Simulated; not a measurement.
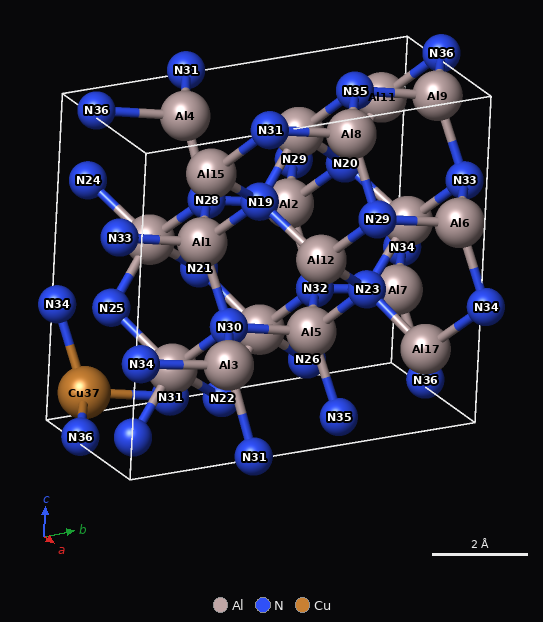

Fig. 1: The starting structure (ball-and-stick view of the cell of the calculation, seen slightly off an axis; atoms are numbered from 1 in the order of the input). An atom can appear more than once, as a periodic image. Near neighbours in the periodic cell (some may lie outside the picture): Al has 4 N at 1.87 to 1.91 Å; Al has 1 Cu at 2.31 to 2.35 Å and 4 N at 1.84 to 2.01 Å; N has 4 Al at 1.84 to 1.91 Å; N has 4 Al at 1.87 to 2.01 Å and 1 Cu at 1.96 to 2.64 Å; Cu has 6 Al at 2.31 to 2.35 Å and 6 N at 1.96 to 2.64 Å.

## Al₁₈CuN₁₈ (charge +1): geometry relaxation (part 1 of 3)

Al₁₈CuN₁₈ (defect cell, 37 atoms in the cell, total charge +1), computed with DFT PBE, scalar-relativistic, plane waves, PAW, spin-polarised.

The structure derives from a Materials Project entry. It belongs to a series of runs on one base structure; here: Cu interstitial, charge +1, atoms relaxed at the host's cell, started again with a moment of 2 μB. Figures and captions count atoms from 1; the log counts them from 0 in places.

## Input
```yaml
crystal:
  lattice:
    - [4.6953126304, -2.7108400111, 5.0180433216]
    - [0.0, 5.4216800222, 5.0180433216]
    - [-4.6953126304, -2.7108400111, 5.0180433216]
  atoms:
    - { symbol: Al, position: [0.6079954639, 0.2760922782, 0.6071743498] }
    - { symbol: Al, position: [0.2764828391, 0.6076035163, 0.6071578464] }
    - { symbol: Al, position: [0.9350501, 0.2888843804, 0.2884387494] }
    - { symbol: Al, position: [0.2892568952, 0.2888514751, 0.9342251509] }
    - { symbol: Al, position: [0.6079947304, 0.607614362, 0.2756573443] }
    - { symbol: Al, position: [0.9418794287, 0.9414776218, 0.6117101526] }
    - { symbol: Al, position: [0.2892739617, 0.9346704981, 0.2884283013] }
    - { symbol: Al, position: [0.9418942985, 0.612124135, 0.9410467004] }
    - { symbol: Al, position: [0.6125276781, 0.9414928201, 0.9410420489] }
    - { symbol: Al, position: [0.5566182703, 0.5562193199, 0.8867032353] }
    - { symbol: Al, position: [0.2252650671, 0.8764112011, 0.875983141] }
    - { symbol: Al, position: [0.8875439061, 0.5562336154, 0.5557905959] }
    - { symbol: Al, position: [0.2209482385, 0.5548553373, 0.2201153263] }
    - { symbol: Al, position: [0.5566346331, 0.8871362057, 0.5557853057] }
    - { symbol: Al, position: [0.8768097933, 0.2248465557, 0.8759802691] }
    - { symbol: Al, position: [0.2209671764, 0.2205561791, 0.5544333895] }
    - { symbol: Al, position: [0.8768139921, 0.8764239152, 0.2244317796] }
    - { symbol: Al, position: [0.5552834716, 0.2205438444, 0.2201228203] }
    - { symbol: "N", position: [0.7329573499, 0.4067726807, 0.7321247847] }
    - { symbol: "N", position: [0.4071753958, 0.7325469749, 0.7321105114] }
    - { symbol: "N", position: [0.0712465657, 0.4066197764, 0.4062002562] }
    - { symbol: "N", position: [0.4070110984, 0.4066065755, 0.0703995123] }
    - { symbol: "N", position: [0.7329584986, 0.732559921, 0.4063347845] }
    - { symbol: "N", position: [0.070009171, 0.0695877485, 0.7349247973] }
    - { symbol: "N", position: [0.4070171269, 0.0708408701, 0.4061881905] }
    - { symbol: "N", position: [0.0700020391, 0.7353298552, 0.0691582814] }
    - { symbol: "N", position: [0.7357400594, 0.0695950339, 0.069166225] }
    - { symbol: "N", position: [0.3488842955, 0.3485010232, 0.6772891725] }
    - { symbol: "N", position: [0.0156458321, 0.6818553402, 0.6814105738] }
    - { symbol: "N", position: [0.678117653, 0.3485025163, 0.3480623704] }
    - { symbol: "N", position: [0.0123706031, 0.3550384943, 0.0115424791] }
    - { symbol: "N", position: [0.3488861271, 0.6777335552, 0.3480566016] }
    - { symbol: "N", position: [0.6822548379, 0.0152492432, 0.6814084682] }
    - { symbol: "N", position: [0.0123664063, 0.011969071, 0.3545940215] }
    - { symbol: "N", position: [0.6822376456, 0.681843192, 0.0148133225] }
    - { symbol: "N", position: [0.3554296066, 0.011957916, 0.0115297878] }
    - { symbol: Cu, position: [0.0856452177, 0.0852648131, 0.0848310938], spin: 2.0 }
  host:
    lattice:
      - [3.1302084203, 0.0, 0.0]
      - [-1.5651042101, 2.7108400111, 0.0]
      - [0.0, 0.0, 5.0180433216]
    atoms:
      - { symbol: Al, position: [0.6666666667, 0.3333333333, 0.4992342258] }
      - { symbol: Al, position: [0.3333333333, 0.6666666667, 0.9992342258] }
      - { symbol: "N", position: [0.6666666667, 0.3333333333, 0.8807657742] }
      - { symbol: "N", position: [0.3333333333, 0.6666666667, 0.3807657742] }
total_charge: 1
basis:
  ecutwfc: 420
  xc_grid: 2
kpoints:
  mp_grid: { grid: [2, 2, 2], shift: [0.5, 0.5, 0.5] }
hamiltonian:
  xc: pbe
scf:
  occupations: { method: gaussian, width: 0.01 }
output:
  forces: true
  stress: false
  eigenvalues: true
  populations: true
  charged_corrections:
    defect_position: [0.06944444, 0.06944444, 0.06944444]
    epsilon: [[8.2944, 0.0, 0.0], [0.0, 8.2944, 0.0], [0.0, 0.0, 9.8365]]
  write_density: true
  write_potential: true
  elf: true
  volumetric_format: npy
magnetization:
  spin_polarized: true
relax:
  adjacent_minimum: "off"
  f_tol: 0.025
  max_steps: 45
```

Command:
```bash
dft run input.yaml --threads 4 --pin off --max-ram 10240MiB --backend cpu --events-out ev --progress --plain --runs-dir out
```

## The program's output
```
Warning: at least one further symmetry operation maps every atom of the structure, as the run holds it, onto an atom to within 2.96e-5 (fractional), and is not used: no operation is sought that the atoms, as the run holds them, miss by more than 2.00e-5, twice crystal.symmetry.tolerance (1.0e-5). The run uses 1 unitary operations. The run imposes no operation that its atoms and lattice do not hold. Figures that only the operations left out would make equal are not made equal, and some can differ by far more than the structure misses those operations by: interpolated phonon frequencies and what the tetrahedron methods give by atom among them (crystal.symmetry.tolerance lists what is known). If the more symmetric structure is meant (of a frozen-density pass: in the run whose state it reads), write the positions to more decimals or symmetrise them. If the atoms are displaced on purpose, the operation is rightly left out
Engine: dft, x86_64-unknown-linux-gnu
Pseudopotentials: kind: paw
Pseudopotential: Al, paw, valence charge 3, recommended cutoff 420 eV (normal), Al.paw
Pseudopotential: N, paw, valence charge 5, recommended cutoff 420 eV (normal), N.paw
Pseudopotential: Cu, paw, valence charge 19, recommended cutoff 420 eV (normal), Cu.paw
Functional definition: PBE
  parameter kappa = 0.804
  parameter beta = 0.06672455060314922
  exchange = pbe_x(kappa = kappa, mu = beta*pi^2/3)
  correlation = pbe_c(beta = beta)
Crystal: 37 atoms, lattice volume = 383.225 Å³
Basis set: ecut = 420 eV, 7511 PW (Γ), exchange–correlation on 100×100×100 points (8 copies of the dense FFT grid, shifted against one another)
Bands: 119, of which v1, the nominal top of the filled ones, is band 81 counted from 1 (80 counted from 0)
Symmetry: 1 space group operations
Space group: P1 (ITA 1), of the structure as read, at distance tolerance 7.3e-5 Å
Magnetic group: BNS 1.1 (UNI 1), of the structure as read, at distance tolerance 7.3e-5 Å
k-points: 4 of 8 (time reversal used)
Non-local potential: Al, projectors of the file, l = 0: 2, l = 1: 2, l = 2: 1
Non-local potential: N, projectors of the file, l = 0: 2, l = 1: 2, l = 2: 1
Non-local potential: Cu, projectors of the file, l = 0: 3, l = 1: 2, l = 2: 3, l = 3: 1
PAW form: soft (Blöchl's): semilocal exchange-correlation on the pseudo side does not see the compensation charge
PAW one-centre angular grid: Al, 110 points (default); XC on 64 Gauss nodes
PAW one-centre angular grid: N, 110 points (default); XC on 64 Gauss nodes
PAW one-centre angular grid: Cu, 590 points (default); XC on 64 Gauss nodes
Initial density: superposition of atomic densities (chi_scale 0.1, normalization cell, long waves kept (reshape's long-wave potential 0.32 eV rms))
Starting moments: Σ|m| = 2 μB on 1 of 37 sites
Initial wavefunctions: pseudopotential atomic-orbital guess
Functional: x = pbe(κ = 0.804, μ = 0.2195149727645171), c = pbe(β = 0.06672455060314922)
SCF iter   1: F=—  HF=-23294.918915 eV  |F-HF|=—  |Δ(HF+E_count)|=         —  Δρ=1.02e-1 (↑7.10e-2 ↓1.02e-1)  dr2=9.91e1  dr2_m=8.10e0  M=0.000 μB ∫|m|=0.174 μB  β_m=0.30  ethr=3.10e-3  ⟨swp⟩=5.8  Hψ=3826  notcnv=0  defer=157
preconditioner: auto → Resta (q_TF=auto, 2.364 Å⁻¹)  ε∞=3.8  [insulator: Δε(μ)=4.550 eV  Ē_g=14.186 eV  σ=0.010 eV  W_gap=1.00  n_scr=92 (ndim 8)  ℏωp=23.5 eV  f_vac=0.000  D(μ)=0.00/eV (n_scr^D=0)  ε∞_Penn≈3.8]
spin=Collinear: Resta preconditioning applied to the charge; magnetization (m = ρ↑ − ρ↓) channel mixes plain (no charge-response kernel on spin).
SCF iter   2: F=—  HF=-23272.589235 eV  |F-HF|=—  |Δ(HF+E_count)|=    2.23e1  Δρ=5.06e-2 (↑4.32e-2 ↓5.06e-2)  dr2=2.36e1  dr2_m=3.86e0  M=0.000 μB ∫|m|=0.198 μB  β_m=0.30  ethr=3.10e-3  ⟨swp⟩=3.0  Hψ=1812  notcnv=0  defer=270
SCF iter   3: F=—  HF=-23266.546616 eV  |F-HF|=—  |Δ(HF+E_count)|=    6.04e0  Δρ=3.05e-2 (↑3.05e-2 ↓2.77e-2)  dr2=2.83e0  dr2_m=1.96e0  M=0.000 μB ∫|m|=0.175 μB  β_m=0.30  ethr=3.10e-3  ⟨swp⟩=3.0  Hψ=1763  notcnv=0  defer=252
SCF iter   4: F=—  HF=-23266.280942 eV  |F-HF|=—  |Δ(HF+E_count)|=   2.66e-1  Δρ=1.85e-2 (↑1.83e-2 ↓1.85e-2)  dr2=3.84e-1  dr2_m=1.03e0  M=0.000 μB ∫|m|=0.141 μB  β_m=0.30  ethr=1.75e-3  ⟨swp⟩=2.5  Hψ=1285  notcnv=0  defer=252
SCF iter   5: F=—  HF=-23266.398319 eV  |F-HF|=—  |Δ(HF+E_count)|=   1.17e-1  Δρ=1.57e-2 (↑1.57e-2 ↓9.23e-3)  dr2=1.63e-1  dr2_m=5.37e-1  M=0.000 μB ∫|m|=0.118 μB  β_m=0.30  ethr=2.37e-4  ⟨swp⟩=3.0  Hψ=1494  notcnv=0  defer=252
SCF iter   6: F=—  HF=-23266.412251 eV  |F-HF|=—  |Δ(HF+E_count)|=   1.39e-2  Δρ=1.08e-2 (↑1.08e-2 ↓7.73e-3)  dr2=5.83e-2  dr2_m=2.97e-1  M=0.000 μB ∫|m|=0.087 μB  β_m=0.30  ethr=1.01e-4  ⟨swp⟩=1.5  Hψ=980  notcnv=0  defer=252
SCF iter   7: F=—  HF=-23266.421973 eV  |F-HF|=—  |Δ(HF+E_count)|=   9.72e-3  Δρ=7.07e-3 (↑7.07e-3 ↓6.54e-3)  dr2=2.32e-3  dr2_m=1.62e-1  M=0.000 μB ∫|m|=0.065 μB  β_m=0.30  ethr=3.60e-5  ⟨swp⟩=3.4  Hψ=1582  notcnv=0  defer=252
Mixer restart at iter 7: flushing history
spin-set hold released at iteration 7 (site moments contracting): the magnetisation degrees of freedom join the quasi-Newton model from the next iteration; the mixer history was flushed
SCF iter   8: F=—  HF=-23266.431514 eV  |F-HF|=—  |Δ(HF+E_count)|=   9.54e-3  Δρ=5.30e-3 (↑4.77e-3 ↓5.30e-3)  dr2=1.44e-3  dr2_m=8.87e-2  M=0.000 μB ∫|m|=0.050 μB  β_m=0.65  ethr=1.43e-6  ⟨swp⟩=2.0  Hψ=1209  notcnv=0  defer=252
SCF iter   9: F=—  HF=-23266.461346 eV  |F-HF|=—  |Δ(HF+E_count)|=   2.98e-2  Δρ=2.95e-3 (↑2.95e-3 ↓2.47e-3)  dr2=6.88e-2  dr2_m=2.07e-4  M=0.000 μB ∫|m|=0.008 μB  β_m=0.45  ethr=8.88e-7  ⟨swp⟩=3.6  Hψ=1728  notcnv=0  defer=252
SCF iter  10: F=—  HF=-23266.443478 eV  |F-HF|=—  |Δ(HF+E_count)|=   1.79e-2  Δρ=1.34e-4 (↑1.34e-4 ↓1.20e-4)  dr2=1.22e-4  dr2_m=2.25e-5  M=0.000 μB ∫|m|=0.006 μB  β_m=0.69  ethr=8.88e-7  ⟨swp⟩=3.0  Hψ=1912  notcnv=0  defer=252
SCF iter  11: F=—  HF=-23266.443924 eV  |F-HF|=—  |Δ(HF+E_count)|=   4.46e-4  Δρ=5.90e-5 (↑3.84e-5 ↓5.90e-5)  dr2=1.61e-5  dr2_m=4.56e-6  M=0.000 μB ∫|m|=0.003 μB  β_m=0.84  ethr=7.53e-8  ⟨swp⟩=2.0  Hψ=1172  notcnv=0  defer=252
SCF iter  12: F=—  HF=-23266.443942 eV  |F-HF|=—  |Δ(HF+E_count)|=   1.77e-5  Δρ=3.33e-5 (↑3.33e-5 ↓2.19e-5)  dr2=7.20e-6  dr2_m=2.99e-7  M=0.000 μB ∫|m|=0.001 μB  β_m=0.92  ethr=9.65e-9  ⟨swp⟩=22.4  Hψ=9908  notcnv=0
SCF iter  13: F=-23266.443941 eV  HF=-23266.443942 eV  |F-HF|=1.08e-6  |Δ(HF+E_count)|=   1.87e-7  Δρ=1.13e-5 (↑1.13e-5 ↓7.92e-6)  dr2=1.15e-6  dr2_m=2.02e-8  M=0.000 μB ∫|m|=0.000 μB  ethr=4.44e-9  ⟨swp⟩=9.0  Hψ=5948  notcnv=0
WARN: the starting moments were not kept: the SCF closed with an absolute magnetisation of 2.0e-4 μB, where they sum to 2 μB in size (1 site). That is at most 0.1 of that sum. Measured as dr2_m measures the in/out step, that magnetisation stands 6.7e-9 eV from none, at or under the dr2_threshold of 1.6e-5 eV: it is no larger than a step whose dr2_m would equal this threshold. The system may hold no moment; this SCF shows only that its start led to no more than that. To try another start: raise the starting moments (crystal.atoms[].spin, magnetization.per_species, magnetization.initial_magnetization, or on a non-collinear deck that types none of these the spinor_matrix: blocks that start its atoms; where the total moment is fixed, keep their sum and leave initial_magnetization as it is; typed ones take the place of any that the run laid by itself, positive ones on a crystal's lanthanoids without a Hubbard term where scf.initial_density.shell_occupations: [] is typed) or, if the notice of its spin-set hold's release reads "site moments contracting" or "site moments show no strong build", lengthen the hold (scf.mixing.spin_hold: { on: { confirm: 4 } }). Each may lead to a state that holds a moment. A second SCF, from the converged charge density, with the starting moments and any scf.initial_density.shell_occupations laid on it anew, would have followed, and was not run: the deck does not ask for one (magnetization.retry_lost_moments is false, the default). To let it run, set magnetization.retry_lost_moments: true and run the deck again, where that key's refused combinations let it; where memory then withholds it, that run's warning says so.
SCF 1 converged in 13 iterations: F = -23266.443941 eV  dr2 = 1.15e-6
  greatest PAW one-centre occupation: 1.000 electrons in one spin orbital (limit 2), on the Cu atom at site 36 (counted from 0), in its partial waves of l = 0
relax step   1: F+E_penalty+E_count = -23266.44394120 eV  Δ(F+E_penalty+E_count) = +0.000e0 eV  max|allowed force component| = 1.498e-2 eV/Å  Δτ_max = 0.0000 Å  (13 SCF iters, dr2 threshold 1.56e-5 eV, accepted)
Initial density: handed on by an earlier stage of this run
Starting moments: Σ|m| = 2 μB on 1 of 37 sites; this step starts from the density that it was given
Initial wavefunctions: those handed on with the density
iter 1 solved again at ethr=7.06e-10 eV; its pass at ethr=3.10e-3 eV (dr2=1.14e-6 eV) is discarded
SCF iter   1: F=—  HF=-23266.443942 eV  |F-HF|=—  |Δ(HF+E_count)|=         —  Δρ=1.13e-5 (↑1.13e-5 ↓7.90e-6)  dr2=1.14e-6  dr2_m=2.02e-8  M=0.000 μB ∫|m|=0.000 μB  β_m=0.30  ethr=7.06e-10  ⟨swp⟩=1.0  Hψ=2256  notcnv=0
preconditioner: auto → Resta (q_TF=auto, 2.364 Å⁻¹)  ε∞=4.3  [insulator: Δε(μ)=4.034 eV  Ē_g=12.871 eV  σ=0.010 eV  W_gap=1.00  n_scr=92 (ndim 8)  ℏωp=23.5 eV  f_vac=0.000  D(μ)=0.00/eV (n_scr^D=0)  ε∞_Penn≈4.3]
spin=Collinear: Resta preconditioning applied to the charge; magnetization (m = ρ↑ − ρ↓) channel mixes plain (no charge-response kernel on spin).
SCF iter   2: F=—  HF=-23266.443942 eV  |F-HF|=—  |Δ(HF+E_count)|=   2.51e-7  Δρ=4.24e-6 (↑3.99e-6 ↓4.24e-6)  dr2=1.82e-7  dr2_m=1.34e-8  M=0.000 μB ∫|m|=0.000 μB  β_m=0.34  ethr=7.04e-10  ⟨swp⟩=2.0  Hψ=1340  notcnv=0
iter 3 did not close the SCF: its close was put off for a magnetic moment that had not settled (scf_convergence_deferred on its scf_iter line)
SCF iter   3: F=-23266.443942 eV  HF=-23266.443942 eV  |F-HF|=4.70e-9  |Δ(HF+E_count)|=   1.26e-8  Δρ=2.56e-6 (↑2.56e-6 ↓1.29e-6)  dr2=2.60e-8  dr2_m=7.85e-9  M=0.000 μB ∫|m|=0.000 μB  β_m=0.36  ethr=6.17e-11  ⟨swp⟩=7.0  Hψ=4307  notcnv=0
iter 4 did not close the SCF: its close was put off for a magnetic moment that had not settled (scf_convergence_deferred on its scf_iter line)
SCF iter   4: F=-23266.443942 eV  HF=-23266.443942 eV  |F-HF|=8.45e-9  |Δ(HF+E_count)|=   9.43e-9  Δρ=1.53e-6 (↑1.01e-6 ↓1.53e-6)  dr2=1.03e-8  dr2_m=3.89e-9  M=0.000 μB ∫|m|=0.000 μB  β_m=0.68  ethr=1.60e-11  ⟨swp⟩=4.0  Hψ=4068  notcnv=0
SCF iter   5: F=-23266.443942 eV  HF=-23266.443942 eV  |F-HF|=3.20e-10  |Δ(HF+E_count)|=   1.19e-8  Δρ=3.06e-7 (↑3.06e-7 ↓1.99e-7)  dr2=6.77e-10  dr2_m=3.88e-11  M=0.000 μB ∫|m|=0.000 μB  ethr=6.37e-12  ⟨swp⟩=4.0  Hψ=4079  notcnv=0
the starting moments were not kept: the SCF closed with an absolute magnetisation of 6.4e-6 μB, where they sum to 2 μB in size (1 site). That is at most 0.1 of that sum. Measured as dr2_m measures the in/out step, that magnetisation stands 5.0e-12 eV from none, at or under the dr2_threshold of 1.0e-7 eV: it is no larger than a step whose dr2_m would equal this threshold.
SCF 2 converged in 5 iterations: F = -23266.443942 eV  dr2 = 6.77e-10
relax step   2: F+E_penalty+E_count = -23266.44394204 eV  Δ(F+E_penalty+E_count) = -8.390e-7 eV  max|allowed force component| = 1.512e-2 eV/Å  Δτ_max = 0.0000 Å  (5 SCF iters, accepted)
```

Cost: the PBE relaxation behind this (37 atoms in its input) took 39 s on 4 threads of Intel Xeon Platinum 8488C (Sapphire Rapids), with a peak memory of 1.3 GiB. The machine was shared, and the program was a development build.
